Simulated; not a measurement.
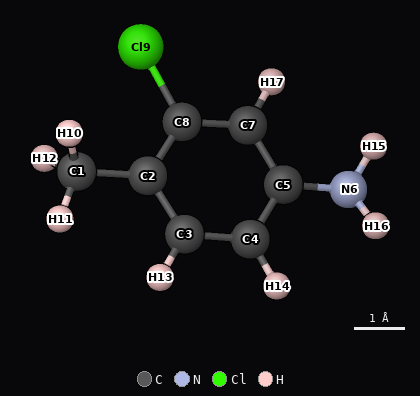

Fig. 1: The structure as given in the input (ball-and-stick view, seen at a tilt; atoms are numbered from 1 in the order of the input).

# C7H8ClN: single-point calculation

C7H8ClN, computed with RKS PBE0-D4/def2-TZVPP.

The geometry comes from this level: PBE0-D4/def2-TZVP.

## Input file
```yaml
crystal:
  periodic: [false, false, false]
  atoms:
    - {symbol: C, position_ang: [2.528398, -0.922553, -0.092091]}
    - {symbol: C, position_ang: [1.118825, -0.428411, -0.052984]}
    - {symbol: C, position_ang: [0.329966, -0.374629, -1.198121]}
    - {symbol: C, position_ang: [-0.975589, 0.078877, -1.184277]}
    - {symbol: C, position_ang: [-1.559362, 0.508709, 0.006897]}
    - {symbol: N, position_ang: [-2.883584, 0.912384, 0.050586]}
    - {symbol: C, position_ang: [-0.792068, 0.465673, 1.169120]}
    - {symbol: C, position_ang: [0.511347, 0.006511, 1.121876]}
    - {symbol: Cl, position_ang: [1.412570, -0.018504, 2.602024]}
    - {symbol: H, position_ang: [3.231200, -0.157437, 0.248518]}
    - {symbol: H, position_ang: [2.802898, -1.210857, -1.107505]}
    - {symbol: H, position_ang: [2.667130, -1.789677, 0.559198]}
    - {symbol: H, position_ang: [0.761785, -0.702588, -2.138061]}
    - {symbol: H, position_ang: [-1.551877, 0.097098, -2.103171]}
    - {symbol: H, position_ang: [-3.130001, 1.507911, 0.823753]}
    - {symbol: H, position_ang: [-3.262098, 1.241397, -0.822107]}
    - {symbol: H, position_ang: [-1.209531, 0.786097, 2.116337]}
basis:
  gaussian: {orbitals: def2-TZVPP}
hamiltonian: {xc: pbe0, dispersion: d4}
output: {orbitals: {seedname: orbitals}}
```

Launch command:
```bash
dft run in.yaml --threads 2 --pin off --events-out ev --progress --plain --max-ram 22528MiB --backend cuda --devices 0, --max-vram 18GiB
```

## Log
```
Functional definition: PBE0
  name "PBE0"
  cite "Adamo & Barone, J. Chem. Phys. 110, 6158 (1999) doi:10.1063/1.478522"
  cite "Perdew, Burke & Ernzerhof, Phys. Rev. Lett. 77, 3865 (1996) doi:10.1103/PhysRevLett.77.3865"
  parent pbe
  parameter a = 0.25
  parameter kappa = 0.804
  parameter beta = 0.06672455060314922
  exchange = (1 - a)*pbe_x(kappa = kappa, mu = beta*pi^2/3) + a*exact_x
  correlation = pbe_c(beta = beta)
2212 factors; their error is unknown
mean field evaluation 1: about -21376.2401 eV, gradient 8.1e1 eV
mean field evaluation 2: about -21367.3433 eV, gradient 9.9e1 eV
mean field evaluation 4: about -21391.3222 eV, gradient 6.6e0 eV
mean field evaluation 8: about -21391.4159 eV, gradient 2.4e-1 eV
mean field evaluation 16: about -21391.4523 eV, gradient 2.7e-4 eV
mean field -21391.45234969 eV, -786.1213742038 hartree, gradient 6.1e-5 eV, S^2 0.000000; 0 other end points of the search recorded, 0 dependent functions left out
reference -21391.45238683 eV, -786.1213755689 hartree; 37, 37 occupied and 365, 365 virtual orbitals, 2212 factors
Total energy: -21391.89855183 eV, -786.1377718301 hartree
```

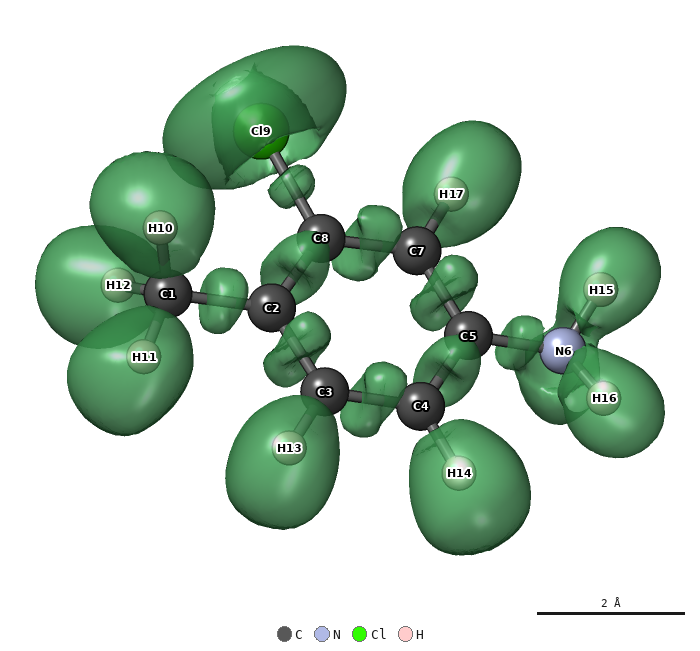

Fig. 2: Isosurface of the ELF at 0.8 (green), seen at a tilt. Core shells and regions of very low density are left out. Values along some short contacts: C–C (1.38 Å): the ELF peaks at about 0.95 between the atoms, which marks localised, shared-pair bonding.

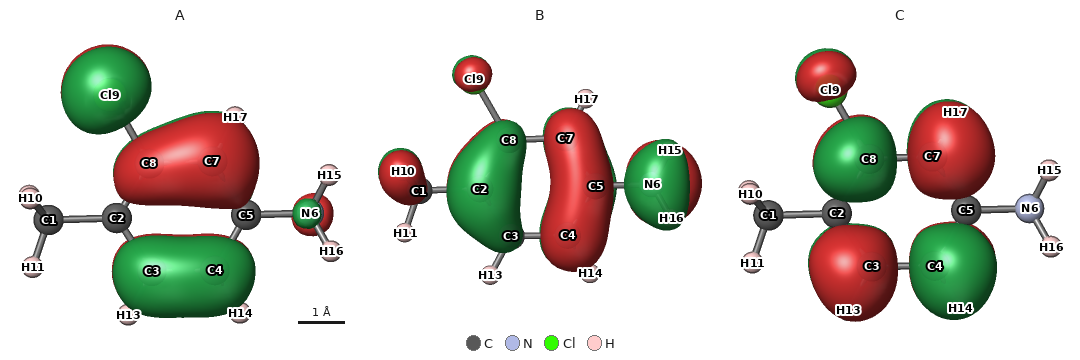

Fig. 3: Three frontier orbitals at ±0.08 Å⁻³ᐟ² (green and red are the two phases). A is the HOMO−1 (−7.01 eV). By Hirshfeld shares it lies mainly on C7 (25 %), Cl9 (20 %), C8 (15 %), C4 (15 %) and C3 (15 %). B is the HOMO (−5.99 eV). It lies mainly on N6 (25 %), C2 (20 %), C5 (15 %), C4 (10 %) and C7 (10 %). C is the LUMO (−0.32 eV). It lies mainly on C8 (20 %), C7 (20 %), C3 (15 %) and C4 (15 %). The HOMO–LUMO gap is 5.67 eV between the orbital energies.

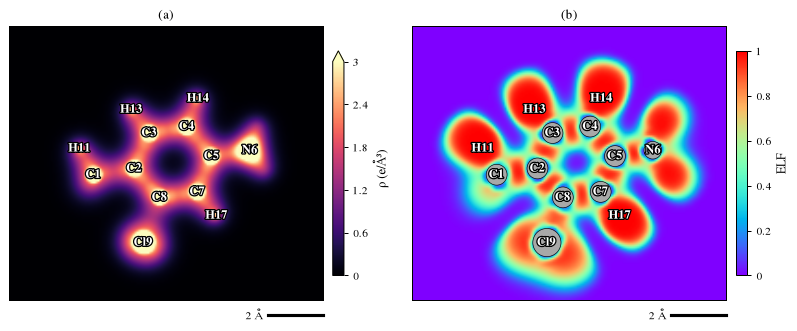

Fig. 4: (a) electron density; (b) electron localisation function on the plane of atoms C8, C7 and H17. Grey discs, where drawn, cover atomic cores. The section cuts through C, N, Cl and H sites. C–C (1.38 Å): ρ at the midpoint is about 2.2 e/Å³; the ELF peaks at about 0.95 between the atoms (a covalent bond). C–N (1.39 Å): ρ is about 2.2 e/Å³ halfway; the ELF peaks at about 0.95 between the atoms, which marks localised, shared-pair bonding. C–Cl (1.73 Å): ρ at the midpoint is about 1.5 e/Å³; the ELF peaks at about 0.90 between the atoms, which marks a shared electron pair.

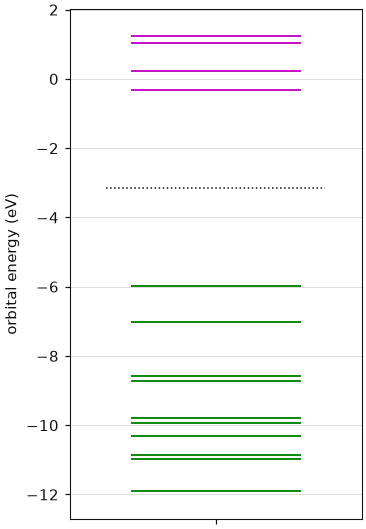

Fig. 5: Orbital energies near the frontier; the dotted line parts filled from empty levels, and levels within 0.02 eV of each other stand side by side. Highest filled −5.99 eV, lowest empty −0.32 eV, 5.67 eV apart.

## Key numbers

- outcome: converged
- total energy: −21391.8986 eV
- mean-field energy: −21391.4524 eV
- dispersion energy: −0.4462 eV
- SCF solution under orbital rotations: stable
- HOMO: −5.99 eV
- LUMO: −0.32 eV
- hardware: 2 CPU threads and a GPU, shared host
- wall time: 2.2 s (CPU time 2.9 s)
- peak memory: 0.94 GiB

Hardware: one NVIDIA H100 GPU, with 2 threads of AMD EPYC 7R13. The machine and GPU were shared with other jobs. The program was a development build.
